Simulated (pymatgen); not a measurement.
# BaCu₂S₂ seen with X-rays and with neutrons

BaCu₂S₂ (space group I4/mmm, No. 139); a = 3.902 Å and c = 12.650 Å (computed by DFT). The two patterns below are simulations from the same structure, for X-rays of 0.4138 Å and neutrons of 1 Å (without magnetic scattering). The axis d doesn’t depend on the wavelength, so lines of the same planes stand at the same place.

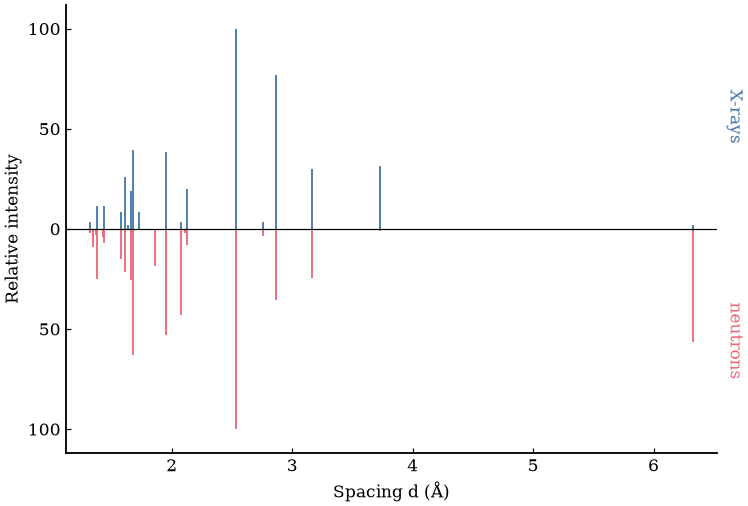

(112), at d = 2.529 Å, is the strongest line with both in the range shown. (002) goes from 2 % with X-rays to 57 % with neutrons. (103) goes from 77 % with X-rays to 35 % with neutrons. X-rays scatter from electrons, so Ba with 56 of them outweighs S with 16, and the atoms' scattering falls off towards small d. Neutrons scatter from nuclei, without such a fall-off, and with scattering lengths that have nothing to do with the number of electrons: 5.1 fm for Ba, 7.7 fm for Cu and 2.8 fm for S. The X-ray pattern was computed with B factors of 1.2 to 1.5 Å², the neutron pattern with B factors of 0.6 to 0.7 Å². Both patterns are scaled to their strongest line in the range shown; lines under about 0.5 % are missing. The structure is taken as given: this run doesn't tell whether it is the form that the compound takes at room conditions.

Wall times of the underlying runs (pymatgen, BaCu2S2), all on 1 thread of Arm Neoverse V2, shared host:

| run | wall time |
| --- | --- |
| X-ray powder pattern | 1.4 s |
| neutron powder pattern | 1.4 s |
